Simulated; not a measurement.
## PH3: geometry relaxation

The run: geometry relaxation of PH3. Method and program: RKS PBE0-D4/def2-TZVP.

Figures and captions count atoms from 1; the log counts them from 0 in places.

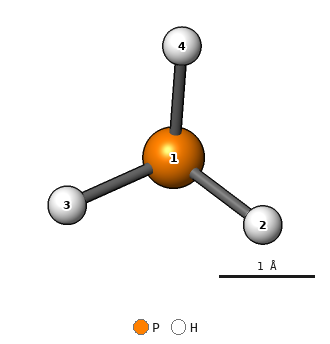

Fig. 1: The structure as given in the input (ball-and-stick view, seen at a tilt; atoms are numbered from 1 in the order of the input). Bond lengths as drawn: H–P 1.42 Å.

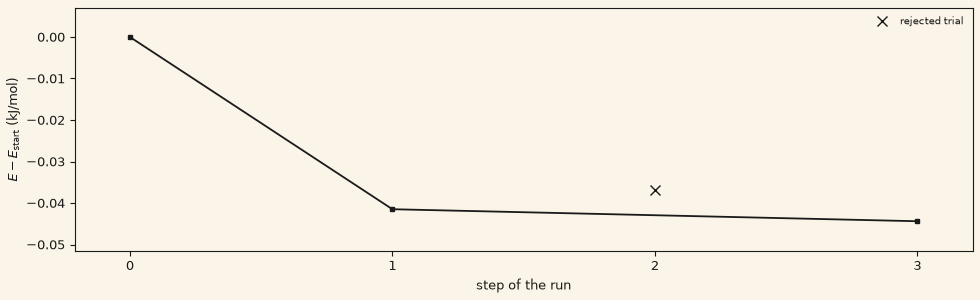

Fig. 2: Progress of the relaxation, step by step (the first geometry is step 0 here and step 1 in the log). The largest moves after the best rigid fit, 0.006 Å, are those of P1 and H3. By element the largest moves are H 0.006 Å, P 0.006 Å. Over 3 geometry steps the energy falls by 0.04 kJ/mol. The largest force component goes from 0.1 to 0.0047 eV/Å. The line search rejected the trial step at point 2 (counted from 0) and went back. (Atoms are counted from 1 in the order of the input.)

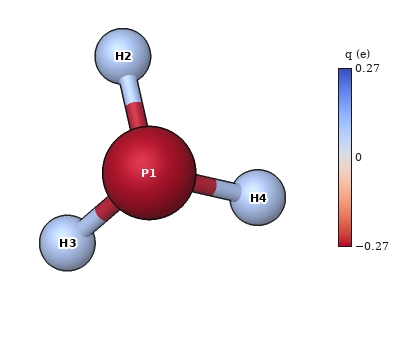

Fig. 3: Mulliken charges, as the colour of each atom (ball-and-stick view, seen on its broad side; atoms are numbered from 1 in the order of the input; Mulliken charges depend strongly on the basis). By element: P −0.26 and H +0.09 e.

These pictures come from the run below.

The input
```yaml
crystal:
  periodic: [false, false, false]
  atoms:
    - {symbol: P, position_ang: [0.527501, -0.261145, 1.984015]}
    - {symbol: H, position_ang: [-0.373606, 0.820076, 2.150902]}
    - {symbol: H, position_ang: [0.842294, -0.331674, 3.368189]}
    - {symbol: H, position_ang: [-0.493387, -1.241042, 2.079502]}
basis:
  gaussian: {orbitals: def2-TZVP}
hamiltonian: {xc: pbe0, dispersion: d4}
relax: {f_tol: 0.005, max_steps: 200}
```

Command:
```bash
dft run in.yaml --threads 4 --pin off --events-out ev --progress --plain --max-ram 9574MiB
```

The program's output
```
Functional definition: PBE0
  name "PBE0"
  cite "Adamo & Barone, J. Chem. Phys. 110, 6158 (1999) doi:10.1063/1.478522"
  cite "Perdew, Burke & Ernzerhof, Phys. Rev. Lett. 77, 3865 (1996) doi:10.1103/PhysRevLett.77.3865"
  parent pbe
  parameter a = 0.25
  parameter kappa = 0.804
  parameter beta = 0.06672455060314922
  exchange = (1 - a)*pbe_x(kappa = kappa, mu = beta*pi^2/3) + a*exact_x
  correlation = pbe_c(beta = beta)
414 factors; their error is unknown
mean field evaluation 1: about -9333.5457 eV, gradient 1.1e1 eV
mean field evaluation 2: about -9333.7804 eV, gradient 8.0e0 eV
mean field evaluation 4: about -9333.9331 eV, gradient 2.2e-1 eV
mean field evaluation 8: about -9333.9413 eV, gradient 9.8e-4 eV
mean field -9333.94134254 eV, -343.0160175657 hartree, gradient 4.5e-5 eV, S^2 0.000000; 0 other end points of the search recorded, 0 dependent functions left out
the calculation of the forces begins
reference -9333.94136496 eV, -343.0160183894 hartree; 9, 9 occupied and 46, 46 virtual orbitals, 414 factors
relax step   1: F+E_penalty+E_count = -9333.96519621 eV  Δ(F+E_penalty+E_count) = +0.000e0 eV  max|allowed force component| = 1.016e-1 eV/Å  Δτ_max = 0.0000 Å  (20 SCF iters, accepted)
these checks for a lower state are left out or cut short: starts, cluster_reference, orbital_swaps, neighbouring_geometries, increment
414 factors; their error is unknown
mean field evaluation 16: about -9333.9418 eV, gradient 1.5e-5 eV
mean field -9333.94176303 eV, -343.0160330184 hartree, gradient 1.9e-5 eV, S^2 0.000000; 0 other end points of the search recorded, 0 dependent functions left out
the calculation of the forces begins
reference -9333.94178545 eV, -343.0160338423 hartree; 9, 9 occupied and 46, 46 virtual orbitals, 414 factors
relax step   2: F+E_penalty+E_count = -9333.96562607 eV  Δ(F+E_penalty+E_count) = -4.299e-4 eV  max|allowed force component| = 1.982e-2 eV/Å  Δτ_max = 0.0067 Å  (24 SCF iters, accepted)
these checks for a lower state are left out or cut short: starts, cluster_reference, orbital_swaps, neighbouring_geometries, increment
414 factors; their error is unknown
mean field -9333.94171174 eV, -343.0160311334 hartree, gradient 1.3e-5 eV, S^2 0.000000; 0 other end points of the search recorded, 0 dependent functions left out
the calculation of the forces begins
reference -9333.94173417 eV, -343.0160319578 hartree; 9, 9 occupied and 46, 46 virtual orbitals, 414 factors
relax step   3: F+E_penalty+E_count = -9333.96557741 eV  Δ(F+E_penalty+E_count) = +4.866e-5 eV  max|allowed force component| = 4.795e-2 eV/Å  Δτ_max = 0.0024 Å  (18 SCF iters, rejected (line search))
these checks for a lower state are left out or cut short: starts, cluster_reference, orbital_swaps, neighbouring_geometries, increment
414 factors; their error is unknown
mean field -9333.94179326 eV, -343.0160341293 hartree, gradient 6.1e-5 eV, S^2 0.000000; 0 other end points of the search recorded, 0 dependent functions left out
the calculation of the forces begins
reference -9333.94181568 eV, -343.0160349533 hartree; 9, 9 occupied and 46, 46 virtual orbitals, 414 factors
relax step   4: F+E_penalty+E_count = -9333.96565619 eV  Δ(F+E_penalty+E_count) = -3.012e-5 eV  max|allowed force component| = 4.696e-3 eV/Å  Δτ_max = 0.0012 Å  (16 SCF iters, accepted)
414 factors; their error is unknown
mean field evaluation 32: about -9333.5436 eV, gradient 1.1e1 eV
mean field -9333.94179326 eV, -343.0160341293 hartree, gradient 6.1e-5 eV, S^2 0.000000; 1 other end points of the search recorded, 0 dependent functions left out
the calculation of the forces begins
reference -9333.94181568 eV, -343.0160349533 hartree; 9, 9 occupied and 46, 46 virtual orbitals, 414 factors
Total energy: -9333.96567861 eV, -343.0169118999 hartree
Atom 0 at     0.532171    -0.262562     1.980464 Å, force     0.001023     0.000038     0.003812 eV/Å
Atom 1 at    -0.373079     0.816873     2.155199 Å, force    -0.002470     0.004696    -0.002550 eV/Å
Atom 2 at     0.837399    -0.329379     3.365460 Å, force     0.002328    -0.001929    -0.000676 eV/Å
Atom 3 at    -0.493689    -1.238717     2.081485 Å, force    -0.000881    -0.002805    -0.000586 eV/Å
Dipole moment:    -0.101537     0.002223     0.103631 e Å
```

Trajectory as extended XYZ (Å, eV, eV/Å), 4 frames, from step=1 to step=4
```
4
Properties=species:S:1:pos:R:3:forces:R:3 step=1 energy=-9333.96520
P     0.5275   -0.2611    1.9840    0.1016  -0.0297  -0.0207
H    -0.3736    0.8201    2.1509   -0.0372   0.0205   0.0341
H     0.8423   -0.3317    3.3682   -0.0359   0.0136  -0.0311
H    -0.4934   -1.2410    2.0795   -0.0285  -0.0043   0.0177
4
Properties=species:S:1:pos:R:3:forces:R:3 step=2 energy=-9333.96563
P     0.5321   -0.2627    1.9799    0.0191  -0.0032   0.0123
H    -0.3726    0.8159    2.1558   -0.0142   0.0198  -0.0045
H     0.8369   -0.3289    3.3654    0.0045  -0.0043  -0.0070
H    -0.4936   -1.2382    2.0815   -0.0093  -0.0124  -0.0008
4
Properties=species:S:1:pos:R:3:forces:R:3 step=3 energy=-9333.96558 accepted=F
P     0.5326   -0.2625    1.9798   -0.0326  -0.0010   0.0480
H    -0.3736    0.8180    2.1549    0.0171  -0.0198  -0.0057
H     0.8382   -0.3295    3.3667   -0.0070   0.0003  -0.0398
H    -0.4944   -1.2397    2.0812    0.0225   0.0205  -0.0025
4
Properties=species:S:1:pos:R:3:forces:R:3 step=4 energy=-9333.96566
P     0.5322   -0.2626    1.9805    0.0010   0.0000   0.0038
H    -0.3731    0.8169    2.1552   -0.0025   0.0047  -0.0026
H     0.8374   -0.3294    3.3655    0.0023  -0.0019  -0.0007
H    -0.4937   -1.2387    2.0815   -0.0009  -0.0028  -0.0006
```

Summary

| quantity | value |
| --- | --- |
| outcome | converged |
| total energy | −9333.9657 eV |
| mean-field energy | −9333.9418 eV |
| dispersion energy | −0.0239 eV |
| SCF solution under orbital rotations | stable |
| largest force (length of the vector) at the end | 0.006 eV/Å |
| dipole moment | 0.70 D |
| hardware | 4 threads of Arm Neoverse V2, 23 GiB of memory available, shared host |
| wall time | 0.8 s (CPU time 2.4 s) |
| peak memory | 0.48 GiB |
